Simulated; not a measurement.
# The valence band of KB3H8 as photoemission sees it

Wanted: projected DOS of KB3H8, weighted into photoemission and X-ray emission spectra, at several levels of theory.

Main program and level: unnamed code; DFT, r2SCAN, plane-wave PAW, default files, scalar-relativistic, in the first sound run; inputs show where later runs differ.

## 1. The structure

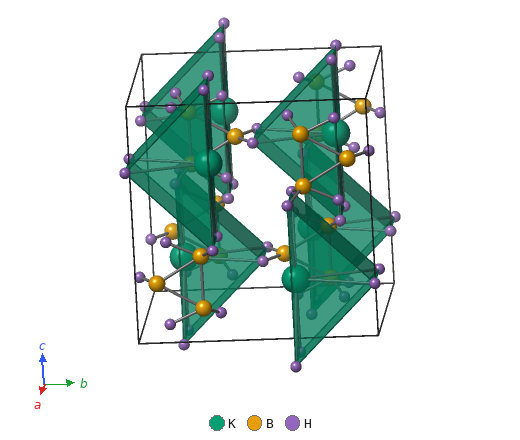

Start, viewed slightly off an axis; potassium teal, boron orange, hydrogen purple. This picture shows the conventional cell, with its axes. Some periodic images of atoms are drawn too.

## 2. The base run

The base run gives the projected DOS, from which the spectra are built. The DOS is taken on a denser mesh than the density.

The input, input.yaml:

```yaml
crystal:
  lattice:
    - [3.712815, -4.04043, 0.0]
    - [3.712815, 4.04043, 0.0]
    - [0.0, 0.0, 8.19595]
  atoms:
    - { symbol: K, position: [0.33002, 0.66998, 0.25] }
    - { symbol: K, position: [0.66998, 0.33002, 0.75] }
    - { symbol: B, position: [0.9107, 0.0893, 0.25] }
    - { symbol: B, position: [0.0893, 0.9107, 0.75] }
    - { symbol: B, position: [0.2787, 0.7213, 0.85961] }
    - { symbol: B, position: [0.7213, 0.2787, 0.35961] }
    - { symbol: B, position: [0.7213, 0.2787, 0.14039] }
    - { symbol: B, position: [0.2787, 0.7213, 0.64039] }
    - { symbol: H, position: [0.14493, 0.12893, 0.75] }
    - { symbol: H, position: [0.85507, 0.87107, 0.25] }
    - { symbol: H, position: [0.12893, 0.14493, 0.25] }
    - { symbol: H, position: [0.87107, 0.85507, 0.75] }
    - { symbol: H, position: [0.1356, 0.8644, 0.92314] }
    - { symbol: H, position: [0.8644, 0.1356, 0.42314] }
    - { symbol: H, position: [0.8644, 0.1356, 0.07686] }
    - { symbol: H, position: [0.1356, 0.8644, 0.57686] }
    - { symbol: H, position: [0.52231, 0.20131, 0.08919] }
    - { symbol: H, position: [0.47769, 0.79869, 0.58919] }
    - { symbol: H, position: [0.20131, 0.52231, 0.91081] }
    - { symbol: H, position: [0.79869, 0.47769, 0.41081] }
    - { symbol: H, position: [0.47769, 0.79869, 0.91081] }
    - { symbol: H, position: [0.52231, 0.20131, 0.41081] }
    - { symbol: H, position: [0.79869, 0.47769, 0.08919] }
    - { symbol: H, position: [0.20131, 0.52231, 0.58919] }
kpoints:
  mp_grid: { grid: [6, 6, 4] }
  band_path:
    path:
      - [[0.0, 0.0, 0.0], [-0.5, 0.5, 0.0], [-0.461102, 0.538898, 0.0]]
      - [[0.461102, 0.461102, 0.0], [0.0, 0.0, 0.0], [0.0, 0.0, 0.5], [0.461102, 0.461102, 0.5]]
      - [[-0.461102, 0.538898, 0.5], [-0.5, 0.5, 0.5], [-0.5, 0.5, 0.0]]
      - [[0.0, 0.0, 0.0], [0.0, 0.5, 0.0], [0.0, 0.5, 0.5]]
    npoints: 6
scf:
  occupations: { method: fermi_dirac, width: 0.05 }
  n_extra_bands: 40
hamiltonian:
  xc: r2scan
  pseudopotentials: { kind: paw }
output:
  forces: true
  stress: true
  dos:
    projected:
      site_lists:
        K1: [0, 1]
        B3: [2, 3]
        B5: [4, 5, 6, 7]
        H9: [8, 9, 10, 11]
        H13: [12, 13, 14, 15]
        H17: [16, 17, 18, 19, 20, 21, 22, 23]
    de: 0.05
    e_range: [-30, 12]
    nscf_kmesh: { grid: [10, 10, 6] }
  fatbands: true
```

Started as:

```
$ dft run input.yaml --threads 2 --pin off --max-ram 4096MiB --backend cpu --events-out ev --progress --plain --runs-dir out
```

Numbers of over 12 decimals in the logs are rounded to 6 here.

The program printed:

```text
scf.n_extra_bands = 40 over 26 filled bands (N_el = 52.0): the run solves 66 bands
Engine: dft, aarch64-unknown-linux-gnu
Pseudopotentials: kind: paw
Pseudopotential: K, paw, valence charge 9, recommended cutoff 500 eV (meta_gga), K.paw
Pseudopotential: B, paw, valence charge 3, recommended cutoff 500 eV (meta_gga), B.paw
Pseudopotential: H, paw, valence charge 1, recommended cutoff 500 eV (meta_gga), H.paw
Functional definition: r2SCAN
  parameter k0 = 0.174
  parameter k1 = 0.065
  parameter a1 = 4.9479
  exchange = r2scan_x(k0 = k0, k1 = k1, a1 = a1)
  correlation = r2scan_c
Crystal: 24 atoms, lattice volume = 245.901 Å³
Basis set: ecut = 500 eV, 6203 PW (Γ), exchange–correlation on 180×180×240 points (64 copies of the dense FFT grid, shifted against one another)
Bands: 66, of which v1, the nominal top of the filled ones, is band 26 counted from 1 (25 counted from 0)
Symmetry: 8 space group operations
Space group: Cmcm (ITA 63), of the structure as read, at distance tolerance 6.3e-5 Å
k-points: 39 of 144
Non-local potential: K, projectors of the file, l = 0: 3, l = 1: 2, l = 2: 2
Non-local potential: B, projectors of the file, l = 0: 2, l = 1: 2, l = 2: 1
Non-local potential: H, projectors of the file, l = 0: 2, l = 1: 1
PAW form: soft (Blöchl's): semilocal exchange-correlation on the pseudo side does not see the compensation charge
PAW frozen core: K, regenerated for the run's functional (the file was generated under x = pbe(κ = 0.804, μ = 0.219515), c = pbe(β = 0.066725))
PAW frozen core: B, regenerated for the run's functional (the file was generated under x = pbe(κ = 0.804, μ = 0.219515), c = pbe(β = 0.066725))
PAW one-centre angular grid: K, 302 points (default); XC on 160 Gauss nodes
PAW one-centre angular grid: B, 302 points (default); XC on 160 Gauss nodes
PAW one-centre angular grid: H, 302 points (default); XC on 160 Gauss nodes
Initial density: superposition of atomic densities (neutral atoms: chi_scale 0, normalization atom), corrected by the library's trained network
Initial wavefunctions: pseudopotential atomic-orbital guess
Functional: x = r2scan, c = r2scan; τ floored in thin density (d = 2e-4 eV/Å³)
SCF iter   1: F=—  HF=-4285.839706 eV  |F-HF|=—  |Δ(HF+E_count)|=         —  Δρ=4.59e-3  dr2=6.38e-2  dr2_τ=9.30e-1  ethr=1.77e-3  ⟨swp⟩=6.1  Hψ=13107  notcnv=0  defer=712
preconditioner: auto → Resta (q_TF=auto, 2.106 Å⁻¹)  ε∞=2.0  [insulator: Δε(μ)=6.145 eV  Ē_g=16.803 eV  σ=0.050 eV  W_gap=1.00  n_scr=36 (ndim 8)  ℏωp=16.4 eV  f_vac=0.021  D(μ)=0.00/eV (n_scr^D=0)  ε∞_Penn≈2.0]
SCF iter   2: F=—  HF=-4285.561361 eV  |F-HF|=—  |Δ(HF+E_count)|=   2.78e-1  Δρ=2.39e-3  dr2=1.19e-2  dr2_τ=3.66e-4  ethr=1.23e-4  ⟨swp⟩=2.0  Hψ=3946  notcnv=0  defer=1281
SCF iter   3: F=—  HF=-4285.561576 eV  |F-HF|=—  |Δ(HF+E_count)|=   2.15e-4  Δρ=5.34e-4  dr2=6.17e-4  dr2_τ=5.98e-5  ethr=2.29e-5  ⟨swp⟩=2.0  Hψ=2220  notcnv=0  defer=1281
SCF iter   4: F=—  HF=-4285.561651 eV  |F-HF|=—  |Δ(HF+E_count)|=   7.47e-5  Δρ=1.75e-4  dr2=8.08e-5  dr2_τ=6.01e-6  ethr=1.19e-6  ⟨swp⟩=2.0  Hψ=2001  notcnv=0  defer=1281
SCF iter   5: F=—  HF=-4285.561594 eV  |F-HF|=—  |Δ(HF+E_count)|=   5.74e-5  Δρ=4.93e-5  dr2=6.25e-6  dr2_τ=2.66e-7  ethr=1.55e-7  ⟨swp⟩=2.0  Hψ=1913  notcnv=0  defer=1281
SCF iter   6: F=—  HF=-4285.561599 eV  |F-HF|=—  |Δ(HF+E_count)|=   5.32e-6  Δρ=1.09e-5  dr2=4.09e-7  dr2_τ=4.92e-8  ethr=1.20e-8  ⟨swp⟩=2.0  Hψ=2229  notcnv=0  defer=1281
SCF iter   7: F=-4285.561599 eV  HF=-4285.561599 eV  |F-HF|=1.52e-8  |Δ(HF+E_count)|=   2.09e-7  Δρ=2.27e-6  dr2=1.51e-8  dr2_τ=1.41e-9  ethr=1.92e-10  ⟨swp⟩=14.6  Hψ=18216  notcnv=0
SCF 1 converged in 7 iterations: F = -4285.561599 eV  dr2 = 1.51e-8
  greatest PAW one-centre occupation: 0.989 electrons in one spin orbital (limit 2), on the K atom at site 1 (counted from 0), in its partial waves of l = 0
NSCF: frozen V_eff on 58 k-points
NSCF: frozen V_eff on 124 k-points
SCF converged after 7 iterations
Free energy (F): -4285.561599 eV
Harris-Foulkes:  -4285.561599 eV  (|F-HF|=1.52e-8)
Internal energy: -4285.561599 eV  (E = F + TS)
E sigma→0 (E₀):  -4285.561599 eV
Fermi energy:    2.005313 eV
--- Per-component energies (eV) ---
  E_band       = -437.873128
  E_kinetic    = 1024.464840
  E_local      = -2058.389432  (includes V_loc(G=0)·N_el)
  E_nonlocal   = 117.826273
  E_hartree    = 668.893529
  E_xc         = -602.542315
  E_vxc        = -826.625809  (∫ρ·V_xc dr)
  E_paw        = -2065.224954  (= ΣΔE_a)
  E_vpaw       = -78.908826  (= ΣTr[D̂ρ^β])
  E_aug_tail   = -0.007673  (compensation charges beyond the density's cutoff)
  E_vtau       = 45.979242  (kinetic-family band-sum trace: ∫τ·v_τ [+ j·A + Jᵃ·Aᵃ] dr)
  E_ewald      = -1370.078844
  E_core_change = -0.503022  (= ΣΔE_core)
  E_smearing   = -0.000000  (= −TS)
  E_closure    = -0.000000  (closes the sum)
  Σ components = -4285.561599   (vs F -4285.561599, Δ=0.00e0)
--- Forces (eV/Å), atoms counted from 1 ---
  atom   1  K      0.00000000    -0.05864682     0.00000000
  atom   2  K      0.00000000     0.05864682     0.00000000
  atom   3  B      0.00000000    -0.17990889     0.00000000
  atom   4  B      0.00000000     0.17990889     0.00000000
  atom   5  B     -0.00000000    -0.02989321     0.17138637
  atom   6  B     -0.00000000     0.02989321     0.17138637
  atom   7  B     -0.00000000     0.02989321    -0.17138637
  atom   8  B     -0.00000000    -0.02989321    -0.17138637
  atom   9  H     -0.09748039    -0.08802526     0.00000000
  atom  10  H      0.09748039     0.08802526     0.00000000
  atom  11  H     -0.09748039     0.08802526     0.00000000
  atom  12  H      0.09748039    -0.08802526     0.00000000
  atom  13  H      0.00000000    -0.09680305    -0.06311289
  atom  14  H      0.00000000     0.09680305    -0.06311289
  atom  15  H      0.00000000     0.09680305     0.06311289
  atom  16  H      0.00000000    -0.09680305     0.06311289
  atom  17  H      0.10079582    -0.03907319     0.04227655
  atom  18  H     -0.10079582     0.03907319     0.04227655
  atom  19  H      0.10079582     0.03907319    -0.04227655
  atom  20  H     -0.10079582    -0.03907319    -0.04227655
  atom  21  H     -0.10079582     0.03907319    -0.04227655
  atom  22  H      0.10079582    -0.03907319    -0.04227655
  atom  23  H     -0.10079582    -0.03907319     0.04227655
  atom  24  H      0.10079582     0.03907319     0.04227655
  max |Σ_I F_I| component: 6.94e-17 eV/Å
--- Stress (GPa, compression-positive) ---
       -1.301278       0.000000       0.000000
        0.000000      -1.140507       0.000000
        0.000000       0.000000      -0.854922
  P = ⅓ Tr σ = -1.0989 GPa (-10.989 kbar)
--- Band table (eV; the first three rows and the last of 39) ---
  k-point 0: bands = [... 22 lower, -1.9765, -1.7392, -1.4577, -1.3101, 5.4319, 5.8631, 5.9523, 6.4412, ... 36 higher]
  k-point 1: bands = [... 22 lower, -1.8448, -1.7012, -1.4941, -1.3839, 5.5235, 5.9628, 6.0039, 6.2731, ... 36 higher]
  k-point 2: bands = [... 22 lower, -1.5974, -1.5974, -1.5886, -1.5886, 5.8213, 5.8213, 6.1255, 6.1255, ... 36 higher]
  k-point 38: bands = [... 22 lower, -1.4836, -1.4836, -1.3305, -1.3305, 5.0913, 5.0913, 6.6386, 6.6386, ... 36 higher]
```

Wall time 2.8 min (2 threads of Arm Neoverse V1, shared host); peak memory 1.7 GiB; 5.6 min of CPU time.

In the SCF lines HF is the Harris–Foulkes energy and dr2 the Hartree energy of the density residual, in eV; the loop may stop once dr2 is under the threshold and the program's other checks hold. Hψ counts applications of the Hamiltonian.

Numbers from this step:

- free energy: -4285.5616 eV
- Fermi energy: 2.005 eV
- symmetry operations: 8
- pressure: -1.099 GPa
- gap on the k-mesh: 6.190 eV
- zero of energy: valence-band maximum
- share of occupied states in no projected shell: 0.009 of the occupied states in the window
- gap on the path: 6.190 eV
- least direct gap on the path: 6.322 eV
- valence top on path: 0 eV

Electronic bands along the path, in eV, zero at the valence-band maximum; v1 is the highest filled band, c1 the lowest empty one:

```csv
point,v4,v3,v2,v1
Γ,-0.88,-0.64,-0.36,-0.21
Y,-0.51,-0.39,-0.29,0.00
C0,-0.53,-0.39,-0.30,-0.01
jump to Σ0,-0.53,-0.39,-0.30,-0.01
Γ,-0.88,-0.64,-0.36,-0.21
Z,-0.50,-0.50,-0.49,-0.49
A0,-0.39,-0.39,-0.23,-0.23
jump to E0,-0.39,-0.39,-0.23,-0.23
T,-0.39,-0.39,-0.23,-0.23
Y,-0.51,-0.39,-0.29,0.00
jump to Γ,-0.88,-0.64,-0.36,-0.21
S,-0.72,-0.51,-0.43,-0.32
R,-0.76,-0.76,-0.17,-0.17
```

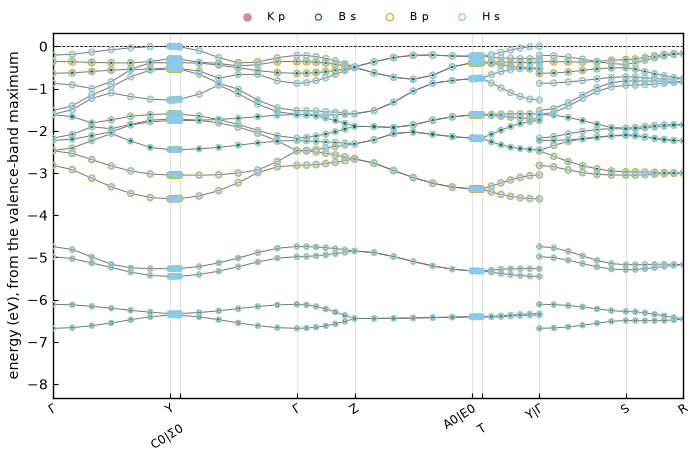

Electronic bands along the path; dots are coloured as in the legend, and their area grows with the weight.

The DOS has structure finer than the step of the table below, so its rows give means over 2 eV, whole bins alone (the curve runs from -13.4 to 15.1 eV). Peaks (eV: height): total -11.9: 117, -9.7: 20.0, -1.8: 16.1, 11.2: 15.4; B 2p -2.2: 8.06, -1.8: 8.17, -0.7: 6.37, -0.2: 8.18; H 1s -9.7: 6.64, -2.2: 6.92, -1.8: 7.14, -0.2: 6.47; K 3p -11.9: 115; B 2s -9.7: 9.72, -6.4: 2.85, -5.2: 3.88.

* holds the states left over by the projection beside any projected weight of its own. DOS against E, zero at the valence-band maximum; means over each step; values in states/eV/cell:

| E (eV) | total | B 2p | H 1s | K 3p | B 2s | K 4p* | K 4s |
| --- | --- | --- | --- | --- | --- | --- | --- |
| -12 | 6.00 | 0.0369 | 0.0396 | 5.90 | 0.0176 | 6.7e-4 | 0.00368 |
| -10 | 2.00 | 0.286 | 0.670 | 0 | 0.960 | 0.0634 | 0.0209 |
| -8 | 0 | 0 | 0 | 0 | 0 | 0 | 0 |
| -6 | 3.69 | 1.08 | 1.55 | 0 | 0.953 | 0.0889 | 0.0188 |
| -4 | 1.53 | 0.829 | 0.558 | 0 | 0.0977 | 0.0359 | 0.00586 |
| -2 | 5.74 | 2.97 | 2.51 | 0 | 0.144 | 0.0804 | 0.0322 |
| 0 | 5.04 | 2.73 | 2.22 | 0 | 0.0570 | 0.0346 | 0.00507 |
| 2 | 0 | 0 | 0 | 0 | 0 | 0 | 0 |
| 4 | 0 | 0 | 0 | 0 | 0 | 0 | 0 |
| 6 | 1.85 | 0.588 | 0.500 | 0 | 0.154 | 0.325 | 0.283 |
| 8 | 7.69 | 2.02 | 1.47 | 0 | 0.569 | 2.73 | 0.901 |
| 10 | 9.22 | 1.10 | 0.883 | 0 | 0.402 | 6.60 | 0.239 |
| 12 | 8.50 | 1.26 | 1.16 | 0 | 0.387 | 5.58 | 0.106 |
| 14 | 6.69 | 1.03 | 1.02 | 0 | 0.488 | 4.04 | 0.0962 |

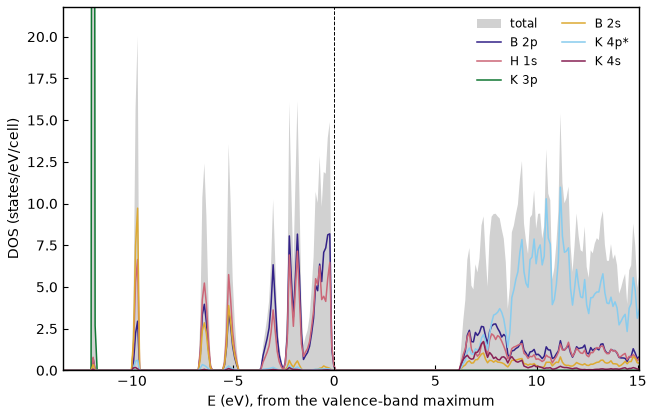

DOS, plotted against E. The peaks of deep states run off the scale.

Sums over each group's atoms; a table of it gives point samples, which can step over narrow peaks. Table of DOS of the group by E, zero at the valence-band maximum; 7 of 9 lines; values in states/eV:

```
E (eV)  K1: K 3p  B5: B 2p  H17: H 1s  B3: B 2p  H9: H 1s  H13: H 1s  B5: B 2s
 -12.5         0         0          0         0         0          0         0
 -10.0         0     0.166      0.161    0.0635     0.134      0.329     0.484
  -7.5         0         0          0         0         0          0         0
  -5.0         0     0.786       1.13     0.612      1.07     0.0636     0.875
  -2.5         0     0.385      0.323     0.223    0.0850     0.0802    0.0431
   0.0         0     0.817      0.587    0.0150    0.0338      0.110   0.00130
   2.5         0         0          0         0         0          0         0
   5.0         0         0          0         0         0          0         0
   7.5         0      1.29      0.641     0.909     0.382      0.476     0.352
  10.0         0     0.683      0.304     0.304     0.204      0.198     0.185
  12.5         0     0.928      0.621     0.313     0.178      0.217     0.234
  15.0         0     0.581      0.294     0.244     0.192      0.199     0.373
```

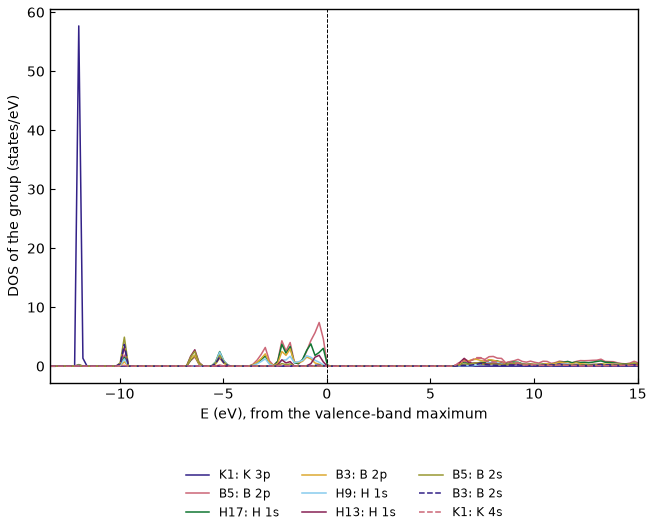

DOS of the group, plotted against E.

This run's widths, added to any smearing of the DOS itself: Gaussian 0.2 eV, Lorentzian 0.1 eV plus 0.05 an eV of depth. Intensity against binding energy, zero at the valence-band maximum; values in % of the maximum within 13 eV:

```csv
binding energy (eV),21.2 eV,40.8 eV,150 eV,1486.7 eV,5414.7 eV
0,22.5,22.1,1.38,0.234,0.255
2,78.5,78.8,5.51,1.17,1.65
4,4.57,5.17,0.727,0.377,0.457
6,15.8,19.4,3.07,1.46,1.97
8,2.01,3.01,1.29,1.03,1.13
10,19.5,32.1,9.80,6.47,7.98
12,-,34.8,92.8,92.8,92.8
```

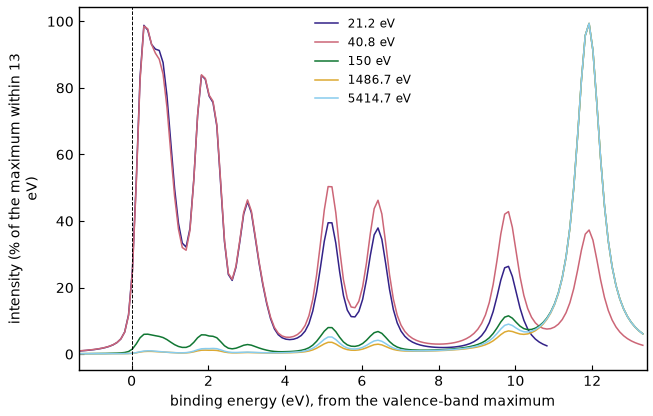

Intensity against binding energy.

Maxima picked by a test of local sharpness, so broad peaks and shoulders can be missing; peaks within 0.45 eV of a curve's cut are left out. Valence peaks, by row:

```csv
photon energy (eV),binding energy (eV),height (% of the maximum within 13 eV),main shell,its share (%)
21.2,9.795,26.75,H 1s,52
21.2,6.395,38.09,H 1s,55.93
21.2,5.195,40.31,H 1s,56.97
21.2,3.045,45.85,B 2p,54.87
21.2,1.845,84.97,H 1s,52.86
21.2,0.3445,100,B 2p,51.14
40.8,11.89,37.55,K 3p,92.93
40.8,9.795,43.39,B 2s,60.38
40.8,6.395,46.44,H 1s,36.3
40.8,5.145,51.38,B 2s,40.11
40.8,3.045,46.36,B 2p,63.28
40.8,1.845,85.18,B 2p,52.79
40.8,0.3445,100,B 2p,59.64
150,11.89,100,K 3p,99.6
150,9.795,11.56,B 2s,67.65
150,6.395,6.819,B 2s,69.01
150,5.145,8.138,B 2s,75.61
150,1.845,5.9,B 2p,40.55
150,0.3445,6.059,B 2p,52.37
1487,11.89,100,K 3p,99.83
1487,9.845,6.988,B 2s,55.61
5415,11.89,100,K 3p,99.72
5415,9.795,9.027,B 2s,65.6
5415,6.395,4.191,B 2s,84.99
5415,5.195,5.25,B 2s,88.6
```

The intensity has structure finer than the step of the table below, so its rows give means over 1 eV, whole bins alone (the curve runs from -13.4 to 1.38 eV). Peaks (eV: height): B K -6.4: 22.7, -3.0: 48.8, -1.8: 73.8, -0.3: 98.3; B K, E along x -3.0: 134, -0.8: 150; B K, E along y -5.1: 55.8, -1.8: 154; B K, E along z -6.4: 58.7, -2.1: 49.6, -0.4: 182.

Shapes are the site's partial DOS without matrix elements, which overweights lines from ligand s bands. Table of intensity by emission energy less the core level's binding energy, zero at the valence-band maximum; means over each step; values in % of the unpolarised maximum:

```
emission energy less the core level's binding energy (eV)    B K  B K, E along x  B K, E along y  B K, E along z
                                                      -12  0.888           0.438            1.20            1.02
                                                      -11  0.850           0.180            1.56           0.813
                                                      -10   5.25           0.158            11.3            4.29
                                                       -9   1.90           0.163            3.75            1.78
                                                       -8  0.965           0.218            1.08            1.59
                                                       -7   6.67           0.392            3.05            16.6
                                                       -6   11.9           0.743            8.99            26.1
                                                       -5   12.5            1.84            33.2            2.54
                                                       -4   5.02            10.4            3.52            1.11
                                                       -3   31.9            81.9            9.84            3.82
                                                       -2   54.0            18.6             106            37.4
                                                       -1   51.9            96.5            16.6            42.7
                                                        0   38.3            45.6            6.94            62.5
```

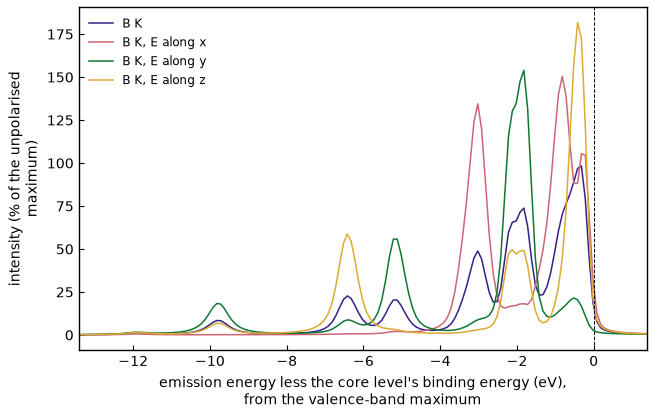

Intensity against emission energy less the core level's binding energy.

Sums over each group's atoms; left-over states aren't shared out by site. Site centres, by row:

```
group  element  shell  occupied states  centre of occupied part (eV)  centre up to the window's top (eV)
   K1        K     4s           0.1731                        -5.173                               7.862
   K1        K     3p             11.8                         -11.9                               -11.9
   B3        B     2s            1.482                        -7.418                               1.662
   B3        B     2p            5.017                        -3.146                               2.914
   B5        B     2s            2.978                        -6.994                               1.085
   B5        B     2p            10.84                        -2.196                               2.972
   H9        H     1s            3.955                        -2.984                               2.114
  H13        H     1s            3.264                        -4.771                               2.053
  H17        H     1s            7.878                        -2.663                               2.405
```

Window up to 15.1 eV. Shell moments, by row:

| element | shell | occupied states an atom | centre of occupied part (eV) | rms width of occupied part (eV) | centre up to the window's top (eV) | rms width up to the window's top (eV) |
| --- | --- | --- | --- | --- | --- | --- |
| B | 2s | 0.7434 | -7.135 | 2.685 | 1.288 | 9.228 |
| B | 2p | 2.643 | -2.496 | 2.368 | 2.952 | 6.696 |
| H | 1s | 0.9436 | -3.203 | 2.918 | 2.246 | 7.2 |
| K | 4s | 0.08656 | -5.173 | 3.495 | 7.862 | 3.664 |
| K | 3p | 5.902 | -11.9 | 0.01851 | -11.9 | 0.01851 |
| K | 4p* | 0.3038 | -4.845 | 3.178 | 10.86 | 2.867 |

[end of part 1 of 3]

[Logs are printed without paths, hosts, clocks, repeated set-up lines and the standing remarks that a program may print on its own settings, such as how far it seeks lower states.]

[Hosts, paths, dates, database ids (printed as entryN), source tags and the programs' standing remarks are cut or masked in the printed files.]

[Maps of the electrostatic potential energy from the program leave out the sawtooth potential of an applied field or a dipole correction, so their vacuum need not be flat; work functions include it.]

[Peak lists hold at most the 14 tallest peaks of each spectrum; further lines can be left out.]
